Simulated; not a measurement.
Single-point calculation, with input and output: Nb$_{3}$P

Nb$_{3}$P (16 atoms in the cell), computed with DFT r2SCAN, scalar-relativistic, plane waves, PAW, no spin polarisation.

The structure derives from a Materials Project entry. It belongs to a series of runs on one base structure; here: structure listed in a database for this formula (I-4, No. 82). Figures and captions count atoms from 1; the log counts them from 0 in places.

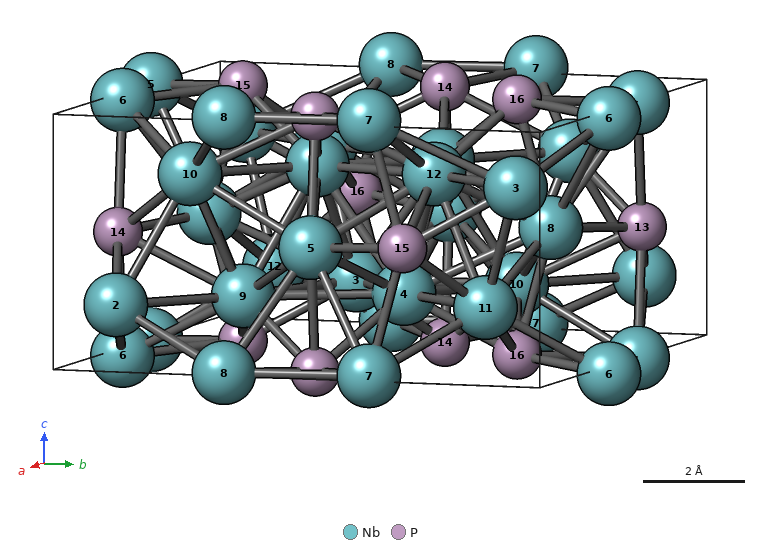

Fig. 1: The input geometry (ball-and-stick view of the cell 2 times as large as that of the calculation, set on its symmetry axes, seen slightly off an axis; atoms are numbered from 1 in the order of the input).

**Key numbers**

```tsv
quantity	value
outcome	converged
space group (tolerance 0.01 Å)	I-4 (82)
electrons treated	176
free energy	−57811.3921 eV
Fermi energy	17.275 eV
gap on the k-point mesh	none (metallic)
pressure	−2.26 GPa
largest force (length of the vector)	0.143 eV/Å
hardware	4 threads of Intel Xeon (Granite Rapids), 192 GiB of memory available, shared host
wall time	11 s (CPU time 40 s)
peak memory	1.7 GiB
```

**The input**
```yaml
crystal:
  lattice:
    - [-5.110982, 5.110982, 2.552408]
    - [5.110982, -5.110982, 2.552408]
    - [5.110982, 5.110982, -2.552408]
  atoms:
    - { symbol: Nb, position: [0.856463, 0.840417, 0.183657] }
    - { symbol: Nb, position: [0.65676, 0.672806, 0.816343] }
    - { symbol: Nb, position: [0.327194, 0.143537, 0.983954] }
    - { symbol: Nb, position: [0.159583, 0.34324, 0.016046] }
    - { symbol: Nb, position: [0.037029, 0.375319, 0.377289] }
    - { symbol: Nb, position: [0.99803, 0.65974, 0.622711] }
    - { symbol: Nb, position: [0.34026, 0.962971, 0.33829] }
    - { symbol: Nb, position: [0.624681, 0.00197, 0.66171] }
    - { symbol: Nb, position: [0.473292, 0.441972, 0.403181] }
    - { symbol: Nb, position: [0.038791, 0.070111, 0.596819] }
    - { symbol: Nb, position: [0.929889, 0.526708, 0.96868] }
    - { symbol: Nb, position: [0.558028, 0.961209, 0.03132] }
    - { symbol: P, position: [0.550718, 0.811269, 0.325863] }
    - { symbol: P, position: [0.485406, 0.224855, 0.674137] }
    - { symbol: P, position: [0.775145, 0.449282, 0.260551] }
    - { symbol: P, position: [0.188731, 0.514594, 0.739449] }
basis:
  ecutwfc: 500
kpoints:
  mp_grid: { grid: [4, 4, 4] }
hamiltonian:
  xc: r2scan
scf:
  occupations: { method: gaussian, width: 0.1 }
  lower_state_search: "off"
output:
  forces: true
  stress: true
  eigenvalues: true
```

Launched with:
```bash
dft run input.yaml --threads 4 --pin off --max-ram 10240MiB --backend cpu --events-out ev --progress --plain --runs-dir out
```

**Output**
```
Engine: dft, x86_64-unknown-linux-gnu
Pseudopotentials: kind: paw
Pseudopotential: Nb, paw, valence charge 13, recommended cutoff 500 eV (meta_gga), Nb.paw
Pseudopotential: P, paw, valence charge 5, recommended cutoff 500 eV (meta_gga), P.paw
Functional definition: r2SCAN
  parameter k0 = 0.174
  parameter k1 = 0.065
  parameter a1 = 4.9479
  exchange = r2scan_x(k0 = k0, k1 = k1, a1 = a1)
  correlation = r2scan_c
Crystal: 16 atoms, lattice volume = 266.697 Å³
Basis set: ecut = 500 eV, 6777 PW (Γ), exchange–correlation on 240×240×240 points (64 copies of the dense FFT grid, shifted against one another)
Bands: 106, of which v1, the nominal top of the filled ones, is band 88 counted from 1 (87 counted from 0)
Symmetry: 4 space group operations
Space group: I-4 (ITA 82), of the structure as read, at distance tolerance 6.4e-5 Å
k-points: 14 of 64 (time reversal used)
Non-local potential: Nb, projectors of the file, l = 0: 3, l = 1: 2, l = 2: 2, l = 3: 1
Non-local potential: P, projectors of the file, l = 0: 2, l = 1: 2, l = 2: 2
PAW form: soft (Blöchl's): semilocal exchange-correlation on the pseudo side does not see the compensation charge
PAW frozen core: Nb, regenerated for the run's functional (the file was generated under x = pbe(κ = 0.804, μ = 0.2195149727645171), c = pbe(β = 0.06672455060314922))
PAW frozen core: P, regenerated for the run's functional (the file was generated under x = pbe(κ = 0.804, μ = 0.2195149727645171), c = pbe(β = 0.06672455060314922))
PAW one-centre angular grid: Nb, 590 points (default); XC on 160 Gauss nodes
PAW one-centre angular grid: P, 302 points (default); XC on 160 Gauss nodes
Initial density: superposition of atomic densities (neutral atoms: chi_scale 0, normalization atom), corrected by the library's trained network
Initial wavefunctions: pseudopotential atomic-orbital guess
Functional: x = r2scan, c = r2scan; τ floored in thin density (d = 2e-4 eV/Å³)
SCF iter   1: F=-57811.209697 eV  HF=-57811.359280 eV  |F-HF|=1.50e-1  |Δ(HF+E_count)|=         —  Δρ=1.02e-2  dr2=3.42e-1  dr2_τ=2.36e-1  ethr=1.77e-3  ⟨swp⟩=7.8  Hψ=5791  notcnv=0
preconditioner: auto → Kerker (q_TF=auto, 2.546 Å⁻¹)  [metal: Δε(μ)=0.010 eV  Ē_g=5.380 eV  σ=0.100 eV  W_gap=0.05  n_scr=74 (ndim 8)  ℏωp=20.3 eV  f_vac=0.000  D(μ)=12.83/eV (n_scr^D=118)]
SCF iter   2: F=-57811.356221 eV  HF=-57811.398838 eV  |F-HF|=4.26e-2  |Δ(HF+E_count)|=   3.96e-2  Δρ=5.89e-3  dr2=9.50e-2  dr2_τ=4.80e-3  ethr=1.94e-4  ⟨swp⟩=2.2  Hψ=2332  notcnv=0  defer=9
SCF iter   3: F=-57811.378673 eV  HF=-57811.391850 eV  |F-HF|=1.32e-2  |Δ(HF+E_count)|=   6.99e-3  Δρ=1.33e-3  dr2=1.72e-2  dr2_τ=1.89e-3  ethr=5.40e-5  ⟨swp⟩=2.7  Hψ=2516  notcnv=0  defer=9
SCF iter   4: F=-57811.391365 eV  HF=-57811.391636 eV  |F-HF|=2.70e-4  |Δ(HF+E_count)|=   2.14e-4  Δρ=4.87e-4  dr2=8.50e-4  dr2_τ=9.68e-5  ethr=9.77e-6  ⟨swp⟩=2.0  Hψ=1684  notcnv=0  defer=9
SCF iter   5: F=-57811.391566 eV  HF=-57811.391644 eV  |F-HF|=7.73e-5  |Δ(HF+E_count)|=   7.89e-6  Δρ=1.28e-4  dr2=1.32e-4  dr2_τ=6.61e-6  ethr=4.83e-7  ⟨swp⟩=2.0  Hψ=1918  notcnv=0  defer=9
SCF iter   6: F=-57811.391652 eV  HF=-57811.391655 eV  |F-HF|=2.82e-6  |Δ(HF+E_count)|=   1.12e-5  Δρ=3.97e-5  dr2=7.08e-6  dr2_τ=6.28e-7  ethr=7.47e-8  ⟨swp⟩=2.0  Hψ=1803  notcnv=0  defer=9
SCF iter   7: F=-57811.392063 eV  HF=-57811.392067 eV  |F-HF|=3.17e-6  |Δ(HF+E_count)|=   4.12e-4  Δρ=2.43e-5  dr2=4.09e-6  dr2_τ=4.54e-7  ethr=4.02e-9  ⟨swp⟩=2.0  Hψ=1925  notcnv=0  defer=36
SCF iter   8: F=-57811.392066 eV  HF=-57811.392066 eV  |F-HF|=1.64e-8  |Δ(HF+E_count)|=   1.65e-7  Δρ=6.47e-6  dr2=1.62e-7  dr2_τ=1.74e-8  ethr=2.32e-9  ⟨swp⟩=2.0  Hψ=1742  notcnv=0  defer=36
SCF iter   9: F=-57811.392066 eV  HF=-57811.392066 eV  |F-HF|=5.75e-10  |Δ(HF+E_count)|=   5.07e-8  Δρ=1.53e-6  dr2=8.54e-9  dr2_τ=5.36e-10  ethr=5.68e-11  ⟨swp⟩=11.1  Hψ=6004  notcnv=0
SCF 1 converged in 9 iterations: F = -57811.392066 eV  dr2 = 8.54e-9
  greatest PAW one-centre occupation: 1.000 electrons in one spin orbital (limit 2), on the Nb atom at site 0 (counted from 0), in its partial waves of l = 0
SCF converged after 9 iterations
Free energy (F): -57811.392066 eV
Harris-Foulkes:  -57811.392066 eV  (|F-HF|=5.75e-10)
Internal energy: -57811.328316 eV  (E = F + TS)
E sigma→0 (E₀):  -57811.360191 eV
Entropy (-TS):   -0.063751 eV (-3.984 meV/atom)
Fermi energy:    17.274519 eV
--- Per-component energies (eV) ---
  E_band       = -924.400882
  E_kinetic    = 5016.318559
  E_local      = -8879.305184  (includes V_loc(G=0)·N_el)
  E_nonlocal   = 1553.928335
  E_hartree    = 2816.158963
  E_xc         = -2278.688241
  E_vxc        = -3112.499000  (∫ρ·V_xc dr)
  E_paw        = -39383.025894  (= ΣΔE_a)
  E_vpaw       = -1324.814120  (= ΣTr[D̂ρ^β])
  E_aug_tail   = 0.000052  (compensation charges beyond the density's cutoff)
  E_vtau       = 189.651989  (kinetic-family band-sum trace: ∫τ·v_τ [+ j·A + Jᵃ·Aᵃ] dr)
  E_ewald      = -16654.042368
  E_core_change = -2.672537  (= ΣΔE_core)
  E_smearing   = -0.063751  (= −TS)
  E_closure    = -0.000000  (closes the sum)
  Σ components = -57811.392066   (vs F -57811.392066, Δ=0.00e0)
--- Forces (eV/Å), atoms counted from 1 ---
  atom   1  Nb     0.00817313    -0.07643271    -0.07069250
  atom   2  Nb    -0.00817313     0.07643271    -0.07069250
  atom   3  Nb     0.07643271     0.00817313     0.07069250
  atom   4  Nb    -0.07643271    -0.00817313     0.07069250
  atom   5  Nb     0.09858152    -0.04533017    -0.09291439
  atom   6  Nb    -0.09858152     0.04533017    -0.09291439
  atom   7  Nb     0.04533017     0.09858152     0.09291439
  atom   8  Nb    -0.04533017    -0.09858152     0.09291439
  atom   9  Nb     0.09782432     0.00475153     0.06194371
  atom  10  Nb    -0.09782432    -0.00475153     0.06194371
  atom  11  Nb    -0.00475153     0.09782432    -0.06194371
  atom  12  Nb     0.00475153    -0.09782432    -0.06194371
  atom  13  P     -0.03216255     0.01543523    -0.03591637
  atom  14  P      0.03216255    -0.01543523    -0.03591637
  atom  15  P     -0.01543523    -0.03216255     0.03591637
  atom  16  P      0.01543523     0.03216255     0.03591637
  max |Σ_I F_I| component: 8.67e-17 eV/Å
--- Stress (GPa, compression-positive) ---
       -2.295589      -0.000000      -0.000000
        0.000000      -2.295589      -0.000000
       -0.000000      -0.000000      -2.179838
  P = ⅓ Tr σ = -2.2570 GPa (-22.570 kbar)
--- Band table (eV; the first three rows and the last of 14) ---
  k-point 0: bands = ["-39.4918", "-39.4067", "-39.3927", "-39.3927", "-39.3510", "-39.3325", "-39.2497", "-39.2358", "-39.2358", "-39.2324", "-39.1571", "-39.1571", "-15.2515", "-15.1953", "-15.1953", "-15.1448", "-15.1142", "-15.0706", "-15.0291", "-15.0291", "-14.9759", "-14.9411", "-14.9411", "-14.8951", "-14.8799", "-14.8719", "-14.8719", "-14.8400", "-14.8048", "-14.6413", "-14.6078", "-14.5989", "-14.5895", "-14.5895", "-14.5692", "-14.5487", "-14.5280", "-14.5280", "-14.5261", "-14.4858", "-14.4196", "-14.4196", "-14.3480", "-14.3480", "-14.2354", "-14.1674", "-14.0339", "-14.0339", "4.3943", "5.3184", "5.3184", "5.3370", "11.1715", "11.3225", "11.8755", "11.8755", "12.3346", "12.3932", "12.3932", "12.5889", "12.5889", "12.6770", "12.6886", "13.2993", "13.5279", "14.3189", "14.4118", "14.5105", "14.5105", "14.5490", "14.7514", "15.0240", "15.0240", "15.0582", "15.2299", "15.2739", "15.2739", "15.4725", "15.7173", "15.9225", "15.9225", "16.1924", "16.2619", "16.6080", "16.7169", "16.7169", "16.7350", "17.2790", "17.4801", "17.4801", "17.9867", "18.1592", "18.3187", "18.3187", "18.5077", "18.5874", "19.0610", "19.0610", "19.0840", "19.2439", "19.3990", "19.3990", "19.6145", "19.9399", "19.9399", "20.1529"]
  k-point 1: bands = ["-39.4844", "-39.4117", "-39.4065", "-39.3904", "-39.3413", "-39.3253", "-39.2675", "-39.2363", "-39.2351", "-39.2279", "-39.1571", "-39.1515", "-15.2360", "-15.2019", "-15.1821", "-15.1483", "-15.1110", "-15.0960", "-15.0493", "-15.0427", "-15.0162", "-14.9720", "-14.9311", "-14.9234", "-14.8755", "-14.8479", "-14.8298", "-14.7898", "-14.7459", "-14.6677", "-14.6358", "-14.6285", "-14.6011", "-14.5773", "-14.5613", "-14.5524", "-14.5213", "-14.5119", "-14.4869", "-14.4770", "-14.4222", "-14.4029", "-14.3804", "-14.3494", "-14.2165", "-14.1729", "-14.0731", "-14.0343", "4.5097", "5.1713", "5.3367", "5.3792", "11.1730", "11.3495", "11.7330", "11.9015", "12.1077", "12.2747", "12.3212", "12.4273", "12.5818", "12.7145", "12.8795", "13.2386", "13.8664", "14.2394", "14.3636", "14.5237", "14.5892", "14.7056", "14.7706", "14.9014", "15.0288", "15.0677", "15.2406", "15.2559", "15.4408", "15.4843", "15.7059", "15.9288", "15.9645", "16.1717", "16.3188", "16.5501", "16.6300", "16.7247", "17.0331", "17.2637", "17.3639", "17.5771", "17.9676", "18.0675", "18.2222", "18.2710", "18.3933", "18.6251", "18.8287", "18.9935", "19.1832", "19.2416", "19.3439", "19.5729", "19.7617", "19.8927", "20.0016", "20.1058"]
  k-point 2: bands = ["-39.4738", "-39.4278", "-39.4094", "-39.3885", "-39.3304", "-39.3187", "-39.2848", "-39.2378", "-39.2364", "-39.2241", "-39.1571", "-39.1466", "-15.2208", "-15.1890", "-15.1850", "-15.1556", "-15.1292", "-15.1072", "-15.0590", "-15.0249", "-15.0240", "-15.0079", "-14.9566", "-14.9122", "-14.8928", "-14.8655", "-14.8215", "-14.7154", "-14.7147", "-14.6490", "-14.6422", "-14.6267", "-14.5907", "-14.5906", "-14.5616", "-14.5300", "-14.5282", "-14.5156", "-14.4959", "-14.4603", "-14.4453", "-14.3897", "-14.3838", "-14.3494", "-14.1925", "-14.1873", "-14.1186", "-14.0347", "4.7008", "4.9783", "5.3582", "5.3882", "11.1675", "11.4187", "11.5729", "11.9857", "12.0223", "12.0223", "12.1480", "12.5156", "12.6185", "12.6628", "12.9675", "13.1416", "14.1377", "14.2870", "14.3817", "14.4923", "14.6553", "14.6946", "14.8424", "14.8570", "15.0143", "15.0459", "15.1622", "15.4081", "15.5271", "15.5329", "15.7268", "15.9194", "15.9587", "16.0556", "16.3511", "16.4408", "16.6412", "16.8139", "17.2098", "17.3962", "17.4108", "17.5953", "17.8326", "17.9120", "18.1430", "18.3093", "18.3254", "18.5786", "18.8865", "19.0772", "19.1039", "19.2833", "19.3532", "19.4631", "19.5884", "19.8645", "19.8973", "20.0341"]
  k-point 13: bands = ["-39.4595", "-39.4169", "-39.4144", "-39.4144", "-39.3176", "-39.3070", "-39.3070", "-39.2460", "-39.2356", "-39.2236", "-39.1466", "-39.1466", "-15.2268", "-15.2253", "-15.1904", "-15.1388", "-15.1295", "-15.1005", "-15.0532", "-15.0445", "-15.0445", "-15.0200", "-15.0200", "-14.8749", "-14.8213", "-14.8213", "-14.7580", "-14.7095", "-14.6998", "-14.6998", "-14.6480", "-14.6417", "-14.6058", "-14.6058", "-14.5608", "-14.5338", "-14.5338", "-14.5106", "-14.4907", "-14.4231", "-14.4178", "-14.4120", "-14.4120", "-14.2934", "-14.1940", "-14.1940", "-14.1102", "-14.1102", "4.9972", "5.0735", "5.0735", "5.3631", "11.1944", "11.1944", "11.3205", "11.6913", "11.7902", "12.0512", "12.0512", "12.5910", "12.9350", "12.9350", "12.9783", "13.3340", "13.7539", "14.2037", "14.4612", "14.4612", "14.4772", "14.8398", "14.8398", "14.9344", "15.1367", "15.2285", "15.2696", "15.2696", "15.4591", "15.5525", "15.5525", "15.8517", "16.0608", "16.4915", "16.5658", "16.7908", "16.8479", "16.8479", "17.0456", "17.4246", "17.4246", "17.4752", "17.6028", "17.9497", "17.9578", "18.3978", "18.5409", "18.5409", "18.7314", "18.7368", "19.1415", "19.1415", "19.4439", "19.4439", "19.5760", "19.7713", "20.0490", "20.2617"]
```

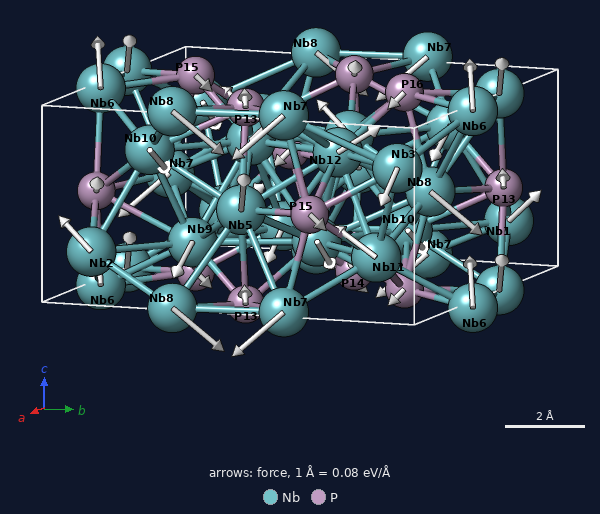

Fig. 2: Forces on the atoms as white arrows (ball-and-stick view of the cell 2 times as large as that of the calculation, set on its symmetry axes, seen slightly off an axis; atoms are numbered from 1 in the order of the input). The largest act on Nb5, Nb6, Nb7, Nb8 (0.14 eV/Å); Nb9, Nb10, Nb11, Nb12 (0.12 eV/Å); Nb1, Nb2, Nb3, Nb4 (0.10 eV/Å); all 4 P atoms (0.05 eV/Å). The geometry is not a stationary point of this energy.

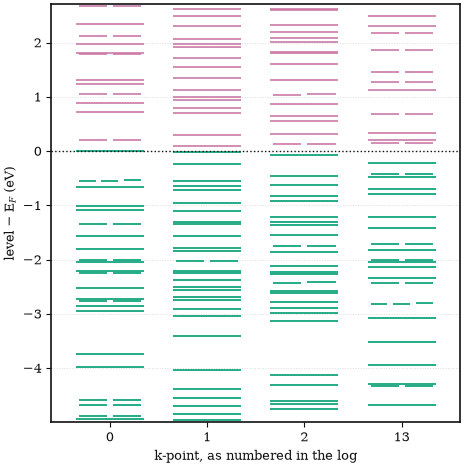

Fig. 3: Kohn–Sham levels near the Fermi level (dotted) at the few k-points that the log prints; levels within 0.02 eV of each other stand side by side. The system is metallic on the full mesh.
